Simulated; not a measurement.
**BH₂+ (triplet): wB97M-V, B2PLYP over vertical spin and charge gaps, def2-QZVPP**

How well do these functionals follow the top wave-function level for BH₂+ (triplet) over vertical spin and charge gaps?

Method: def2-QZVPP, all electrons in the functionals, frozen cores in the correlation of double hybrids and RPA; program: unnamed code, Gaussian basis.

The runs, in order: wB97M-V, B2PLYP, at charge 1, triplet; charge 0, doublet; charge 0, quartet; charge 1, singlet; charge 1, quintet.

2 further runs of the same task are left out: 2 set aside as unsound or not needed.

## 1. What is computed

The geometry is a PBE0/def2-TZVP stationary point (not a proven minimum).

3 atoms, charge 1, spin multiplicity 3.

Atoms are counted from 1 here; the program's logs count them from 0.

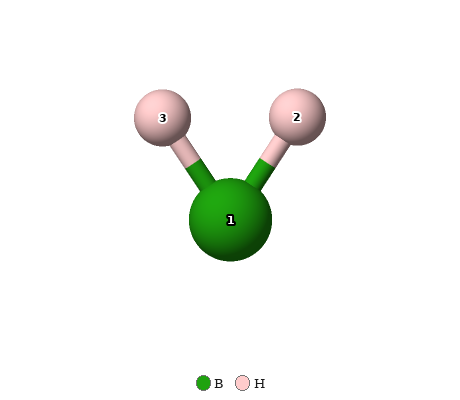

The structure; boron green, hydrogen pink; atoms are numbered from 1 in the order of the file.

As a file:

```xyz
3
charge 1, multiplicity 3
B     0.0000    0.0000   -0.1694
H     0.0000    0.7106    0.9083
H     0.0000   -0.7106    0.9083
```

No dispersion term is added; wB97M-V holds VV10 nonlocal correlation.

The geometry shown and the zero of energy belong to the point charge 1, triplet. The yardstick, UCCSD(T), and other wave-function levels (R restricted, U unrestricted, valence and pair active spaces) come from earlier runs.

## 2. wB97M-V, charge 1, triplet

File in.yaml:

```yaml
crystal:
  periodic: [false, false, false]
  atoms:
    - {symbol: B, position_ang: [0.000000, 0.000000, -0.169375]}
    - {symbol: H, position_ang: [0.000000, 0.710556, 0.908347]}
    - {symbol: H, position_ang: [0.000000, -0.710556, 0.908347]}
basis:
  gaussian: {orbitals: "def2-QZVPP.json"}
total_charge: 1
magnetization: {spin_polarized: true, initial_magnetization: 2}
hamiltonian: {xc: {name: wB97M-V}}
output: {orbitals: {seedname: orbitals}}
```

On the command line:

```
$ dft run in.yaml --threads 1 --pin off --events-out ev --progress --plain --max-ram 2393MiB
```

The program printed:

```text
Functional definition: wB97M-V
  name "wB97M-V"
  cite "Mardirossian & Head-Gordon, J. Chem. Phys. 144, 214110 (2016) doi:10.1063/1.4952647"
  cite "Becke, J. Chem. Phys. 107, 8554 (1997) doi:10.1063/1.475007"
  cite "Vydrov & Van Voorhis, J. Chem. Phys. 133, 244103 (2010) doi:10.1063/1.3521275"
  # Of w^i u^j: cxij and so on, Table III.
  parameter omega = 0.3/bohr
  parameter cx = 0.15
  parameter cx01 = 1.007
  parameter cx10 = 0.259
  parameter css00 = 0.443
  parameter css04 = -1.437
  parameter css10 = -4.535
  parameter css20 = -3.390
  parameter css43 = 4.278
  parameter cos00 = 1.000
  parameter cos10 = 1.358
  parameter cos20 = 2.924
  parameter cos21 = -8.812
  parameter cos60 = -1.390
  parameter cos61 = 9.142
  parameter b = 6.0
  parameter c = 0.01
  gx(w, u) = 1 - cx + cx01*u + cx10*w
  gss(w, u) = css00 + css04*u^4 + css10*w + css20*w^2 + css43*w^4*u^3
  gos(w, u) = cos00 + cos10*w + (cos20 + cos21*u)*w^2 + (cos60 + cos61*u)*w^6
  exchange = spin_sum(e_x_unif_sr(omega)*gx(b97_w, b97_u_x)) + cx*exact_x_sr(omega) + exact_x_lr(omega)
  correlation = spin_sum(e_c_pw_mod_same_spin*gss(b97_w, b97_u_same))
      + integral(e_c_pw_mod_opposite_spin*gos(b97_w_opposite, b97_u_opposite)) + vv10(b, c)
325 factors; their error is unknown
114 factors; integrals over basis functions are off by at most 1.5e-5 eV
mean field evaluation 1: about -692.4712 eV, gradient 7.6e0 eV
mean field evaluation 2: about -692.8052 eV, gradient 1.4e0 eV
mean field evaluation 4: about -692.8413 eV, gradient 1.6e-1 eV
mean field evaluation 8: about -692.8410 eV, gradient 1.4e-2 eV
mean field -692.84100165 eV, -25.4614371860 hartree, gradient 3.3e-5 eV, S^2 2.001534; 0 other end points of the search recorded, 0 dependent functions left out
reference -692.84103649 eV, -25.4614384663 hartree; 4, 2 occupied and 113, 115 virtual orbitals, 325 factors
Total energy: -692.84103649 eV, -25.4614384663 hartree
```

Run time: 3.2 s. Hardware: 1 thread of Arm Neoverse V2, shared host.

From the report: ⟨S²⟩ of the determinant 2.002 (pure triplet: 2.00).

## 3. wB97M-V, charge 0, doublet

in.yaml: that of step 2 with these lines changed.

```diff
@@ -8,4 +8,3 @@
   gaussian: {orbitals: "def2-QZVPP.json"}
-total_charge: 1
-magnetization: {spin_polarized: true, initial_magnetization: 2}
+magnetization: {spin_polarized: true, initial_magnetization: 1}
 hamiltonian: {xc: {name: wB97M-V}}
```

The command is unchanged.

The program printed:

```text
Functional definition: wB97M-V
  name "wB97M-V"
  cite "Mardirossian & Head-Gordon, J. Chem. Phys. 144, 214110 (2016) doi:10.1063/1.4952647"
  cite "Becke, J. Chem. Phys. 107, 8554 (1997) doi:10.1063/1.475007"
  cite "Vydrov & Van Voorhis, J. Chem. Phys. 133, 244103 (2010) doi:10.1063/1.3521275"
  # Of w^i u^j: cxij and so on, Table III.
  parameter omega = 0.3/bohr
  parameter cx = 0.15
  parameter cx01 = 1.007
  parameter cx10 = 0.259
  parameter css00 = 0.443
  parameter css04 = -1.437
  parameter css10 = -4.535
  parameter css20 = -3.390
  parameter css43 = 4.278
  parameter cos00 = 1.000
  parameter cos10 = 1.358
  parameter cos20 = 2.924
  parameter cos21 = -8.812
  parameter cos60 = -1.390
  parameter cos61 = 9.142
  parameter b = 6.0
  parameter c = 0.01
  gx(w, u) = 1 - cx + cx01*u + cx10*w
  gss(w, u) = css00 + css04*u^4 + css10*w + css20*w^2 + css43*w^4*u^3
  gos(w, u) = cos00 + cos10*w + (cos20 + cos21*u)*w^2 + (cos60 + cos61*u)*w^6
  exchange = spin_sum(e_x_unif_sr(omega)*gx(b97_w, b97_u_x)) + cx*exact_x_sr(omega) + exact_x_lr(omega)
  correlation = spin_sum(e_c_pw_mod_same_spin*gss(b97_w, b97_u_same))
      + integral(e_c_pw_mod_opposite_spin*gos(b97_w_opposite, b97_u_opposite)) + vv10(b, c)
325 factors; their error is unknown
114 factors; integrals over basis functions are off by at most 1.5e-5 eV
mean field evaluation 1: about -702.5314 eV, gradient 7.5e0 eV
mean field evaluation 2: about -702.9961 eV, gradient 2.2e0 eV
mean field evaluation 4: about -703.0758 eV, gradient 3.5e-1 eV
mean field evaluation 8: about -703.0778 eV, gradient 1.2e-1 eV
mean field evaluation 16: about -703.0779 eV, gradient 2.0e-5 eV
mean field -703.07787181 eV, -25.8376352257 hartree, gradient 2.0e-5 eV, S^2 0.752763; 1 other end points of the search recorded, 0 dependent functions left out
reference -703.07791561 eV, -25.8376368354 hartree; 4, 3 occupied and 113, 114 virtual orbitals, 325 factors
Total energy: -703.07791561 eV, -25.8376368354 hartree
```

It took 3.4 s on 1 thread of Arm Neoverse V2, shared host.

From the report: ⟨S²⟩ of the determinant 0.753 (pure doublet: 0.75).

From charge 1, triplet: -10.237 eV.

## 4. wB97M-V, charge 0, quartet

in.yaml: that of step 3 with these lines changed.

```diff
@@ -8,3 +8,3 @@
   gaussian: {orbitals: "def2-QZVPP.json"}
-magnetization: {spin_polarized: true, initial_magnetization: 1}
+magnetization: {spin_polarized: true, initial_magnetization: 3}
 hamiltonian: {xc: {name: wB97M-V}}
```

The command is unchanged.

The program printed:

```text
Functional definition: wB97M-V
  name "wB97M-V"
  cite "Mardirossian & Head-Gordon, J. Chem. Phys. 144, 214110 (2016) doi:10.1063/1.4952647"
  cite "Becke, J. Chem. Phys. 107, 8554 (1997) doi:10.1063/1.475007"
  cite "Vydrov & Van Voorhis, J. Chem. Phys. 133, 244103 (2010) doi:10.1063/1.3521275"
  # Of w^i u^j: cxij and so on, Table III.
  parameter omega = 0.3/bohr
  parameter cx = 0.15
  parameter cx01 = 1.007
  parameter cx10 = 0.259
  parameter css00 = 0.443
  parameter css04 = -1.437
  parameter css10 = -4.535
  parameter css20 = -3.390
  parameter css43 = 4.278
  parameter cos00 = 1.000
  parameter cos10 = 1.358
  parameter cos20 = 2.924
  parameter cos21 = -8.812
  parameter cos60 = -1.390
  parameter cos61 = 9.142
  parameter b = 6.0
  parameter c = 0.01
  gx(w, u) = 1 - cx + cx01*u + cx10*w
  gss(w, u) = css00 + css04*u^4 + css10*w + css20*w^2 + css43*w^4*u^3
  gos(w, u) = cos00 + cos10*w + (cos20 + cos21*u)*w^2 + (cos60 + cos61*u)*w^6
  exchange = spin_sum(e_x_unif_sr(omega)*gx(b97_w, b97_u_x)) + cx*exact_x_sr(omega) + exact_x_lr(omega)
  correlation = spin_sum(e_c_pw_mod_same_spin*gss(b97_w, b97_u_same))
      + integral(e_c_pw_mod_opposite_spin*gos(b97_w_opposite, b97_u_opposite)) + vv10(b, c)
325 factors; their error is unknown
114 factors; integrals over basis functions are off by at most 1.5e-5 eV
mean field evaluation 1: about -700.6724 eV, gradient 7.4e0 eV
mean field evaluation 2: about -701.0773 eV, gradient 2.1e0 eV
mean field evaluation 4: about -701.1513 eV, gradient 3.1e-1 eV
mean field evaluation 8: about -701.1553 eV, gradient 5.4e-3 eV
mean field -701.15528762 eV, -25.7669815599 hartree, gradient 2.6e-5 eV, S^2 3.750746; 0 other end points of the search recorded, 0 dependent functions left out
reference -701.15532904 eV, -25.7669830822 hartree; 5, 2 occupied and 112, 115 virtual orbitals, 325 factors
Total energy: -701.15532904 eV, -25.7669830822 hartree
```

Wall time 3.5 s (1 thread of Arm Neoverse V2, shared host).

From the report: ⟨S²⟩ of the determinant 3.751 (pure quartet: 3.75).

From charge 1, triplet: -8.314 eV.

## 5. wB97M-V, charge 1, singlet

in.yaml: that of step 4 with these lines changed.

```diff
@@ -8,3 +8,4 @@
   gaussian: {orbitals: "def2-QZVPP.json"}
-magnetization: {spin_polarized: true, initial_magnetization: 3}
+total_charge: 1
+magnetization: {spin_polarized: true, initial_magnetization: 0}
 hamiltonian: {xc: {name: wB97M-V}}
```

The command is unchanged.

The program printed:

```text
Functional definition: wB97M-V
  name "wB97M-V"
  cite "Mardirossian & Head-Gordon, J. Chem. Phys. 144, 214110 (2016) doi:10.1063/1.4952647"
  cite "Becke, J. Chem. Phys. 107, 8554 (1997) doi:10.1063/1.475007"
  cite "Vydrov & Van Voorhis, J. Chem. Phys. 133, 244103 (2010) doi:10.1063/1.3521275"
  # Of w^i u^j: cxij and so on, Table III.
  parameter omega = 0.3/bohr
  parameter cx = 0.15
  parameter cx01 = 1.007
  parameter cx10 = 0.259
  parameter css00 = 0.443
  parameter css04 = -1.437
  parameter css10 = -4.535
  parameter css20 = -3.390
  parameter css43 = 4.278
  parameter cos00 = 1.000
  parameter cos10 = 1.358
  parameter cos20 = 2.924
  parameter cos21 = -8.812
  parameter cos60 = -1.390
  parameter cos61 = 9.142
  parameter b = 6.0
  parameter c = 0.01
  gx(w, u) = 1 - cx + cx01*u + cx10*w
  gss(w, u) = css00 + css04*u^4 + css10*w + css20*w^2 + css43*w^4*u^3
  gos(w, u) = cos00 + cos10*w + (cos20 + cos21*u)*w^2 + (cos60 + cos61*u)*w^6
  exchange = spin_sum(e_x_unif_sr(omega)*gx(b97_w, b97_u_x)) + cx*exact_x_sr(omega) + exact_x_lr(omega)
  correlation = spin_sum(e_c_pw_mod_same_spin*gss(b97_w, b97_u_same))
      + integral(e_c_pw_mod_opposite_spin*gos(b97_w_opposite, b97_u_opposite)) + vv10(b, c)
325 factors; their error is unknown
114 factors; integrals over basis functions are off by at most 1.5e-5 eV
mean field evaluation 1: about -691.2482 eV, gradient 1.1e1 eV
mean field evaluation 2: about -691.9385 eV, gradient 3.3e0 eV
mean field evaluation 4: about -692.0271 eV, gradient 2.9e-1 eV
mean field evaluation 8: about -692.0262 eV, gradient 9.9e-4 eV
mean field evaluation 16: about -692.4282 eV, gradient 3.4e-2 eV
mean field evaluation 32: about -692.0262 eV, gradient 1.4e-1 eV
mean field -692.42809444 eV, -25.4462631262 hartree, gradient 2.4e-6 eV, S^2 0.793289; 4 other end points of the search recorded, 0 dependent functions left out
reference -692.42813137 eV, -25.4462644831 hartree; 3, 3 occupied and 114, 114 virtual orbitals, 325 factors
Total energy: -692.42813137 eV, -25.4462644831 hartree
```

Wall time 11 s (1 thread of Arm Neoverse V2, shared host).

From the report: ⟨S²⟩ of the determinant 0.793 (pure singlet: 0.00). The determinant is far from a pure spin state, so its energy mixes those of several spin states (harmless only where they are near-degenerate, as at dissociation).

From charge 1, triplet: +0.413 eV.

## 6. wB97M-V, charge 1, quintet

in.yaml: that of step 5 with these lines changed.

```diff
@@ -9,3 +9,3 @@
 total_charge: 1
-magnetization: {spin_polarized: true, initial_magnetization: 0}
+magnetization: {spin_polarized: true, initial_magnetization: 4}
 hamiltonian: {xc: {name: wB97M-V}}
```

Same command.

The program printed:

```text
Functional definition: wB97M-V
  name "wB97M-V"
  cite "Mardirossian & Head-Gordon, J. Chem. Phys. 144, 214110 (2016) doi:10.1063/1.4952647"
  cite "Becke, J. Chem. Phys. 107, 8554 (1997) doi:10.1063/1.475007"
  cite "Vydrov & Van Voorhis, J. Chem. Phys. 133, 244103 (2010) doi:10.1063/1.3521275"
  # Of w^i u^j: cxij and so on, Table III.
  parameter omega = 0.3/bohr
  parameter cx = 0.15
  parameter cx01 = 1.007
  parameter cx10 = 0.259
  parameter css00 = 0.443
  parameter css04 = -1.437
  parameter css10 = -4.535
  parameter css20 = -3.390
  parameter css43 = 4.278
  parameter cos00 = 1.000
  parameter cos10 = 1.358
  parameter cos20 = 2.924
  parameter cos21 = -8.812
  parameter cos60 = -1.390
  parameter cos61 = 9.142
  parameter b = 6.0
  parameter c = 0.01
  gx(w, u) = 1 - cx + cx01*u + cx10*w
  gss(w, u) = css00 + css04*u^4 + css10*w + css20*w^2 + css43*w^4*u^3
  gos(w, u) = cos00 + cos10*w + (cos20 + cos21*u)*w^2 + (cos60 + cos61*u)*w^6
  exchange = spin_sum(e_x_unif_sr(omega)*gx(b97_w, b97_u_x)) + cx*exact_x_sr(omega) + exact_x_lr(omega)
  correlation = spin_sum(e_c_pw_mod_same_spin*gss(b97_w, b97_u_same))
      + integral(e_c_pw_mod_opposite_spin*gos(b97_w_opposite, b97_u_opposite)) + vv10(b, c)
325 factors; their error is unknown
114 factors; integrals over basis functions are off by at most 1.5e-5 eV
mean field evaluation 1: about -683.6964 eV, gradient 8.1e0 eV
mean field evaluation 2: about -684.1007 eV, gradient 1.6e0 eV
mean field evaluation 4: about -684.1191 eV, gradient 9.3e-2 eV
mean field evaluation 8: about -684.1209 eV, gradient 5.2e-3 eV
mean field -684.12093400 eV, -25.1409806107 hartree, gradient 1.2e-5 eV, S^2 6.000005; 0 other end points of the search recorded, 0 dependent functions left out
reference -684.12097254 eV, -25.1409820269 hartree; 5, 1 occupied and 112, 116 virtual orbitals, 325 factors
Total energy: -684.12097254 eV, -25.1409820269 hartree
```

Wall time 2.7 s (1 thread of Arm Neoverse V2, shared host).

From the report: ⟨S²⟩ of the determinant 6.000 (pure quintet: 6.00).

From charge 1, triplet: +8.720 eV.

(Part 1 of 2 ends here.)
